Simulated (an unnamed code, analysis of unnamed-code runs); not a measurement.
# Preparing ScOF (P2_1/c) as a host crystal, part 2 of 3

Aim: the runs on the perfect crystal ScOF (P2_1/c) that a defect calculation needs first.

unnamed code; plane-wave PAW DFT, r2SCAN; relaxation of the host's cell and atoms (the session's first sound run).

So far: The starting structure; Host cell relaxation; Primitive cell on a dense mesh.

### 4. Self-consistent run

This step: plane-wave PAW DFT, r2SCAN; single point of the defect-free supercell, a test of its k-points (unnamed code).

System of this step: ScOF (P2_1/c). The cell holds 48 atoms: 16 Sc, 16 O and 16 F. Cell: a = 9.479 Å, b = 8.448 Å, c = 9.479 Å, α = 109.8°, β = 114.3°, γ = 108.8°.

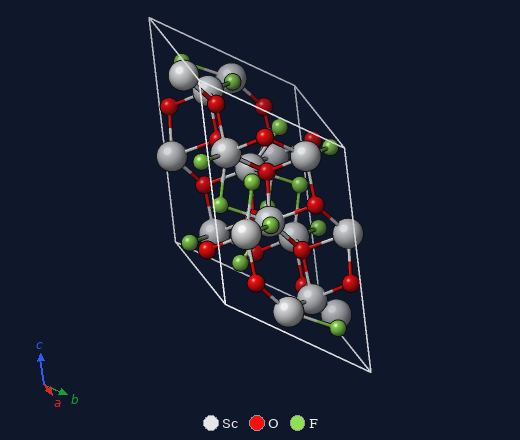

The cell of this step (scandium white, oxygen red, fluorine green).

Contents of pristine.sampling/input.yaml:

```yaml
crystal:
  lattice:
    - [-6.0640684543, 5.1449317639, 5.1580266713]
    - [4.2741827009, -5.1449317639, 5.1608391129]
    - [6.0640684543, 5.1449317639, -5.1580266713]
  atoms:
    - { symbol: Sc, position: [0.3801091558, 0.4897751062, 0.5821896681] }
    - { symbol: Sc, position: [0.3801091558, 0.9897751062, 0.0821896681] }
    - { symbol: Sc, position: [0.8801091558, 0.4897751062, 0.0821896681] }
    - { symbol: Sc, position: [0.8801091558, 0.9897751062, 0.5821896681] }
    - { symbol: Sc, position: [0.0924145619, 0.2602248938, 0.1403340496] }
    - { symbol: Sc, position: [0.0924145619, 0.7602248938, 0.6403340496] }
    - { symbol: Sc, position: [0.5924145619, 0.2602248938, 0.6403340496] }
    - { symbol: Sc, position: [0.5924145619, 0.7602248938, 0.1403340496] }
    - { symbol: Sc, position: [0.1198908442, 0.0102248938, 0.4178103319] }
    - { symbol: Sc, position: [0.1198908442, 0.5102248938, 0.9178103319] }
    - { symbol: Sc, position: [0.6198908442, 0.0102248938, 0.9178103319] }
    - { symbol: Sc, position: [0.6198908442, 0.5102248938, 0.4178103319] }
    - { symbol: Sc, position: [0.4075854381, 0.2397751062, 0.8596659504] }
    - { symbol: Sc, position: [0.4075854381, 0.7397751062, 0.3596659504] }
    - { symbol: Sc, position: [0.9075854381, 0.2397751062, 0.3596659504] }
    - { symbol: Sc, position: [0.9075854381, 0.7397751062, 0.8596659504] }
    - { symbol: O, position: [0.37926122, 0.278201848, 0.6451512837] }
    - { symbol: O, position: [0.37926122, 0.778201848, 0.1451512837] }
    - { symbol: O, position: [0.87926122, 0.278201848, 0.1451512837] }
    - { symbol: O, position: [0.87926122, 0.778201848, 0.6451512837] }
    - { symbol: O, position: [0.3669494356, 0.471798152, 0.351059372] }
    - { symbol: O, position: [0.3669494356, 0.971798152, 0.851059372] }
    - { symbol: O, position: [0.8669494356, 0.471798152, 0.851059372] }
    - { symbol: O, position: [0.8669494356, 0.971798152, 0.351059372] }
    - { symbol: O, position: [0.12073878, 0.221798152, 0.3548487163] }
    - { symbol: O, position: [0.12073878, 0.721798152, 0.8548487163] }
    - { symbol: O, position: [0.62073878, 0.221798152, 0.8548487163] }
    - { symbol: O, position: [0.62073878, 0.721798152, 0.3548487163] }
    - { symbol: O, position: [0.1330505644, 0.028201848, 0.648940628] }
    - { symbol: O, position: [0.1330505644, 0.528201848, 0.148940628] }
    - { symbol: O, position: [0.6330505644, 0.028201848, 0.148940628] }
    - { symbol: O, position: [0.6330505644, 0.528201848, 0.648940628] }
    - { symbol: F, position: [0.4933476349, 0.3008987945, 0.1348630949] }
    - { symbol: F, position: [0.4933476349, 0.8008987945, 0.6348630949] }
    - { symbol: F, position: [0.9933476349, 0.3008987945, 0.6348630949] }
    - { symbol: F, position: [0.9933476349, 0.8008987945, 0.1348630949] }
    - { symbol: F, position: [0.3339643004, 0.4491012055, 0.9424488404] }
    - { symbol: F, position: [0.3339643004, 0.9491012055, 0.4424488404] }
    - { symbol: F, position: [0.8339643004, 0.4491012055, 0.4424488404] }
    - { symbol: F, position: [0.8339643004, 0.9491012055, 0.9424488404] }
    - { symbol: F, position: [0.0066523651, 0.1991012055, 0.8651369051] }
    - { symbol: F, position: [0.0066523651, 0.6991012055, 0.3651369051] }
    - { symbol: F, position: [0.5066523651, 0.1991012055, 0.3651369051] }
    - { symbol: F, position: [0.5066523651, 0.6991012055, 0.8651369051] }
    - { symbol: F, position: [0.1660356996, 0.0508987945, 0.0575511596] }
    - { symbol: F, position: [0.1660356996, 0.5508987945, 0.5575511596] }
    - { symbol: F, position: [0.6660356996, 0.0508987945, 0.5575511596] }
    - { symbol: F, position: [0.6660356996, 0.5508987945, 0.0575511596] }
basis:
  ecutwfc: 500
  xc_grid: 2
hamiltonian:
  xc: r2scan
kpoints:
  mp_grid: { grid: [1, 1, 1] }
scf:
  occupations: { method: fermi_dirac, width: 0.01 }
  max_iter: 80
```

Run with:

```
dft run input.yaml --threads 4 --pin off --max-ram 7536MiB --backend cpu --events-out ev --progress --plain --runs-dir out
```

Numbers of over 12 decimals in the logs are rounded to 6 here.

Log:

```text
[...]
Crystal: 48 atoms, lattice volume = 548.882 Å³
Basis set: ecut = 500 eV, 13947 PW (Γ), exchange–correlation on 144×128×144 points (8 copies of the dense FFT grid, shifted against one another)
Bands: 240, of which v1, the nominal top of the filled ones, is band 192 counted from 1 (191 counted from 0)
Symmetry: 16 space group operations
[...]
k-points: 1
[...]
SCF iter   1: F=—  HF=-56409.806303 eV  |F-HF|=—  |Δ(HF+E_count)|=         —  Δρ=1.59e-2  dr2=1.47e0  dr2_τ=2.06e0  ethr=1.77e-3  ⟨swp⟩=5.0  Hψ=807  notcnv=0  defer=20
[...]
SCF iter   8: F=-56410.745632 eV  HF=-56410.745632 eV  |F-HF|=6.35e-8  |Δ(HF+E_count)|=   1.05e-7  Δρ=4.51e-6  dr2=1.15e-7  dr2_τ=9.24e-9  ethr=1.43e-10  ⟨swp⟩=3.0  Hψ=513  notcnv=0
SCF 1 converged in 8 iterations: F = -56410.745632 eV  dr2 = 1.15e-7
[...]
SCF converged after 8 iterations
Free energy (F): -56410.745632 eV
[...]
Internal energy: -56410.745632 eV  (E = F + TS)
E sigma→0 (E₀):  -56410.745632 eV
Fermi energy:    9.647289 eV
[...]
```

It took 5.5 s on 4 threads of Intel Xeon Platinum 8259CL at 2.50GHz (Skylake/Cascade Lake), shared host; peak memory 1.1 GiB.

This step gave:

```yaml
energy_over_dense_mesh: 0.002601 eV/atom
```

### 5. Defect free supercell relaxed from its symmetric sites

This cell, the one that will hold the defects, is built from the relaxed host. Its coarser k-points can move the atoms a little, so it is relaxed from the symmetric sites, as the reference for the test of stability.

This step: plane-wave PAW DFT, r2SCAN; relaxation of the defect-free supercell from its symmetric sites (unnamed code).

pristine.symmetric/input.yaml, as its differences from pristine.sampling/input.yaml of step 4:

```diff
@@ -64 +64,12 @@
   max_iter: 80
+output:
+  forces: true
+relax:
+  f_tol: 0.01
+  max_steps: 60
+  escape_saddle: false
+checkpoint:
+  write: "../pristine.symmetric.run"
+  compress: false
+  write_wavefunctions: false
+  write_every: 100000
```

Log:

```text
[...]
Crystal: 48 atoms, lattice volume = 548.882 Å³
Basis set: ecut = 500 eV, 13947 PW (Γ), exchange–correlation on 144×128×144 points (8 copies of the dense FFT grid, shifted against one another)
Bands: 240, of which v1, the nominal top of the filled ones, is band 192 counted from 1 (191 counted from 0)
Symmetry: 16 space group operations
[...]
k-points: 1
[...]
SCF iter   1: F=—  HF=-56409.806303 eV  |F-HF|=—  |Δ(HF+E_count)|=         —  Δρ=1.59e-2  dr2=1.47e0  dr2_τ=2.06e0  ethr=1.77e-3  ⟨swp⟩=5.0  Hψ=807  notcnv=0  defer=20
[...]
SCF iter   8: F=-56410.745632 eV  HF=-56410.745632 eV  |F-HF|=6.43e-8  |Δ(HF+E_count)|=   1.01e-7  Δρ=4.49e-6  dr2=1.15e-7  dr2_τ=9.02e-9  ethr=6.51e-10  ⟨swp⟩=4.0  Hψ=574  notcnv=0
SCF 1 converged in 8 iterations: F = -56410.745632 eV  dr2 = 1.15e-7
[...]
relax step   1: F+E_penalty+E_count = -56410.74563170 eV  Δ(F+E_penalty+E_count) = +0.000e0 eV  max|allowed force component| = 2.250e-2 eV/Å  Δτ_max = 0.0000 Å  (8 SCF iters, dr2 threshold 2.50e-6 eV, accepted)
[...]
relax step   2: F+E_penalty+E_count = -56410.74674315 eV  Δ(F+E_penalty+E_count) = -1.111e-3 eV  max|allowed force component| = 1.111e-2 eV/Å  Δτ_max = 0.0036 Å  (6 SCF iters, accepted)
relax step   3: F+E_penalty+E_count = -56410.74765146 eV  Δ(F+E_penalty+E_count) = -9.083e-4 eV  max|allowed force component| = 7.758e-3 eV/Å  Δτ_max = 0.0064 Å  (6 SCF iters, accepted)
SCF iter   1: F=—  HF=-56410.731346 eV  |F-HF|=—  |Δ(HF+E_count)|=         —  Δρ=1.32e-3  dr2=3.32e-3  dr2_τ=1.02e-1  ethr=8.82e-6  ⟨swp⟩=3.0  Hψ=409  notcnv=0  defer=21
[...]
SCF iter   6: F=-56410.748215 eV  HF=-56410.748215 eV  |F-HF|=1.15e-8  |Δ(HF+E_count)|=   3.33e-8  Δρ=2.19e-6  dr2=2.20e-8  dr2_τ=3.58e-9  ethr=2.60e-11  ⟨swp⟩=4.0  Hψ=684  notcnv=0
SCF 4 converged in 6 iterations: F = -56410.748215 eV  dr2 = 2.20e-8
relax step   4: F+E_penalty+E_count = -56410.74821490 eV  Δ(F+E_penalty+E_count) = -5.634e-4 eV  max|allowed force component| = 6.225e-3 eV/Å  Δτ_max = 0.0102 Å  (6 SCF iters, accepted)
[...]
SCF iter   2: F=-56410.748215 eV  HF=-56410.748215 eV  |F-HF|=1.14e-9  |Δ(HF+E_count)|=   1.54e-9  Δρ=8.06e-7  dr2=2.76e-9  dr2_τ=8.97e-10  ethr=5.56e-12  ⟨swp⟩=4.0  Hψ=572  notcnv=0
SCF 5 converged in 2 iterations: F = -56410.748215 eV  dr2 = 2.76e-9
SCF converged after 2 iterations
Free energy (F): -56410.748215 eV
[...]
Internal energy: -56410.748215 eV  (E = F + TS)
E sigma→0 (E₀):  -56410.748215 eV
Fermi energy:    9.652272 eV
[...]
--- Forces (eV/Å), atoms counted from 1 ---
  atom   1  Sc     0.00547867    -0.00623376     0.00242234
  atom   2  Sc     0.00547867    -0.00623376     0.00242234
  atom   3  Sc     0.00547867    -0.00623376     0.00242234
  atom   4  Sc     0.00547867    -0.00623376     0.00242234
  atom   5  Sc    -0.00547867    -0.00623376    -0.00242234
  atom   6  Sc    -0.00547867    -0.00623376    -0.00242234
  atom   7  Sc    -0.00547867    -0.00623376    -0.00242234
  atom   8  Sc    -0.00547867    -0.00623376    -0.00242234
  atom   9  Sc    -0.00547867     0.00623376    -0.00242234
  atom  10  Sc    -0.00547867     0.00623376    -0.00242234
  atom  11  Sc    -0.00547867     0.00623376    -0.00242234
  atom  12  Sc    -0.00547867     0.00623376    -0.00242234
  atom  13  Sc     0.00547867     0.00623376     0.00242234
  atom  14  Sc     0.00547867     0.00623376     0.00242234
  atom  15  Sc     0.00547867     0.00623376     0.00242234
  atom  16  Sc     0.00547867     0.00623376     0.00242234
  atom  17  O     -0.00471619     0.00258673    -0.00043678
  atom  18  O     -0.00471619     0.00258673    -0.00043678
  atom  19  O     -0.00471619     0.00258673    -0.00043678
  atom  20  O     -0.00471619     0.00258673    -0.00043678
  atom  21  O      0.00471619     0.00258673     0.00043678
  atom  22  O      0.00471619     0.00258673     0.00043678
  atom  23  O      0.00471619     0.00258673     0.00043678
  atom  24  O      0.00471619     0.00258673     0.00043678
  atom  25  O      0.00471619    -0.00258673     0.00043678
  atom  26  O      0.00471619    -0.00258673     0.00043678
  atom  27  O      0.00471619    -0.00258673     0.00043678
  atom  28  O      0.00471619    -0.00258673     0.00043678
  atom  29  O     -0.00471619    -0.00258673    -0.00043678
  atom  30  O     -0.00471619    -0.00258673    -0.00043678
  atom  31  O     -0.00471619    -0.00258673    -0.00043678
  atom  32  O     -0.00471619    -0.00258673    -0.00043678
  atom  33  F     -0.00514392    -0.00197597    -0.00084438
  atom  34  F     -0.00514392    -0.00197597    -0.00084438
  atom  35  F     -0.00514392    -0.00197597    -0.00084438
  atom  36  F     -0.00514392    -0.00197597    -0.00084438
  atom  37  F      0.00514392    -0.00197597     0.00084438
  atom  38  F      0.00514392    -0.00197597     0.00084438
  atom  39  F      0.00514392    -0.00197597     0.00084438
  atom  40  F      0.00514392    -0.00197597     0.00084438
  atom  41  F      0.00514392     0.00197597     0.00084438
  atom  42  F      0.00514392     0.00197597     0.00084438
  atom  43  F      0.00514392     0.00197597     0.00084438
  atom  44  F      0.00514392     0.00197597     0.00084438
  atom  45  F     -0.00514392     0.00197597    -0.00084438
  atom  46  F     -0.00514392     0.00197597    -0.00084438
  atom  47  F     -0.00514392     0.00197597    -0.00084438
  atom  48  F     -0.00514392     0.00197597    -0.00084438
  max |Σ_I F_I| component: 1.04e-17 eV/Å
--- Relaxed structure (4 steps of the walk, 4 accepted, 0 SCFs on fresh bases) ---
  F+E_penalty+E_count = -56410.74821490 eV   max|allowed force component| = 6.225e-3 eV/Å
  atoms:
    - { symbol: Sc, position: [0.380100, 0.489841, 0.582260] }
    - { symbol: Sc, position: [0.380100, 0.989841, 0.082260] }
    - { symbol: Sc, position: [0.880100, 0.489841, 0.082260] }
    - { symbol: Sc, position: [0.880100, 0.989841, 0.582260] }
    - { symbol: Sc, position: [0.092419, 0.260159, 0.140259] }
    - { symbol: Sc, position: [0.092419, 0.760159, 0.640259] }
    - { symbol: Sc, position: [0.592419, 0.260159, 0.640259] }
    - { symbol: Sc, position: [0.592419, 0.760159, 0.140259] }
    - { symbol: Sc, position: [0.119900, 0.010159, 0.417740] }
    - { symbol: Sc, position: [0.119900, 0.510159, 0.917740] }
    - { symbol: Sc, position: [0.619900, 0.010159, 0.917740] }
    - { symbol: Sc, position: [0.619900, 0.510159, 0.417740] }
    - { symbol: Sc, position: [0.407581, 0.239841, 0.859741] }
    - { symbol: Sc, position: [0.407581, 0.739841, 0.359741] }
    - { symbol: Sc, position: [0.907581, 0.239841, 0.359741] }
    - { symbol: Sc, position: [0.907581, 0.739841, 0.859741] }
    - { symbol: O, position: [0.379452, 0.278650, 0.645459] }
    - { symbol: O, position: [0.379452, 0.778650, 0.145459] }
    - { symbol: O, position: [0.879452, 0.278650, 0.145459] }
    - { symbol: O, position: [0.879452, 0.778650, 0.645459] }
    - { symbol: O, position: [0.366809, 0.471350, 0.350802] }
    - { symbol: O, position: [0.366809, 0.971350, 0.850802] }
    - { symbol: O, position: [0.866809, 0.471350, 0.850802] }
    - { symbol: O, position: [0.866809, 0.971350, 0.350802] }
    - { symbol: O, position: [0.120548, 0.221350, 0.354541] }
    - { symbol: O, position: [0.120548, 0.721350, 0.854541] }
    - { symbol: O, position: [0.620548, 0.221350, 0.854541] }
    - { symbol: O, position: [0.620548, 0.721350, 0.354541] }
    - { symbol: O, position: [0.133191, 0.028650, 0.649198] }
    - { symbol: O, position: [0.133191, 0.528650, 0.149198] }
    - { symbol: O, position: [0.633191, 0.028650, 0.149198] }
    - { symbol: O, position: [0.633191, 0.528650, 0.649198] }
    - { symbol: F, position: [0.490780, 0.300032, 0.134091] }
    - { symbol: F, position: [0.490780, 0.800032, 0.634091] }
    - { symbol: F, position: [0.990780, 0.300032, 0.634091] }
    - { symbol: F, position: [0.990780, 0.800032, 0.134091] }
    - { symbol: F, position: [0.334059, 0.449968, 0.940748] }
    - { symbol: F, position: [0.334059, 0.949968, 0.440748] }
    - { symbol: F, position: [0.834059, 0.449968, 0.440748] }
    - { symbol: F, position: [0.834059, 0.949968, 0.940748] }
    - { symbol: F, position: [0.009220, 0.199968, 0.865909] }
    - { symbol: F, position: [0.009220, 0.699968, 0.365909] }
    - { symbol: F, position: [0.509220, 0.199968, 0.365909] }
    - { symbol: F, position: [0.509220, 0.699968, 0.865909] }
    - { symbol: F, position: [0.165941, 0.050032, 0.059252] }
    - { symbol: F, position: [0.165941, 0.550032, 0.559252] }
    - { symbol: F, position: [0.665941, 0.050032, 0.559252] }
    - { symbol: F, position: [0.665941, 0.550032, 0.059252] }
```

Run time: 19 s. Hardware: 4 threads; peak memory 1.1 GiB.

Step by step:

```tsv
step	energy less that of the first step (eV)	largest force component (eV/Å)
1	0.0000	0.0225
2	-0.0011	0.0111
3	-0.0020	0.0078
4	-0.0026	0.0062
```

The run keeps the 16 symmetry operations that it works with, so distortions that break them were not tested.

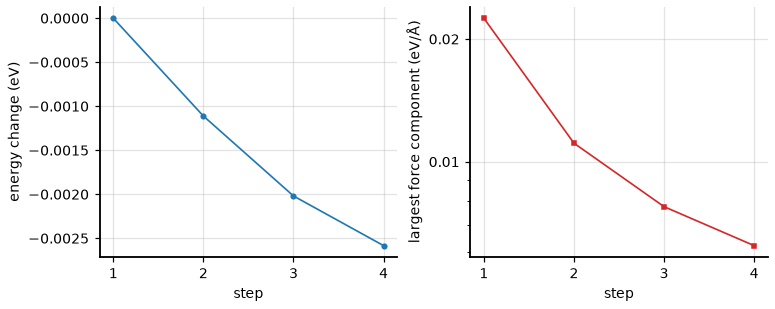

Energy and largest force along the relaxation.

The atoms that moved most (Å):

```tsv
atom	dx	dy	dz	length
F38	-0.007	-0.013	0.014	0.020
F35	0.007	-0.013	-0.014	0.020
F47	0.007	0.013	-0.014	0.020
F34	0.007	-0.013	-0.014	0.020
F45	0.007	0.013	-0.014	0.020
F46	0.007	0.013	-0.014	0.020
F40	-0.007	-0.013	0.014	0.020
F33	0.007	-0.013	-0.014	0.020
```

First to last step the energy falls by 0.003 eV; the largest move, 0.020 Å, is that of F38 and 15 other atoms alike.

[end of part 2 of 3]

[Logs are printed without paths, hosts, clocks, repeated set-up lines and the standing remarks that a program may print on its own settings, such as how far it seeks lower states.]

[Hosts, paths, dates, database ids (printed as entryN), source tags and the programs' standing remarks are cut or masked in the printed files.]

[Runs of the host that timed out are not shown.]

[For some hosts the program warned that the k-mesh of the response run may be too coarse for force constants and the static dielectric constant; such warnings are not always shown.]
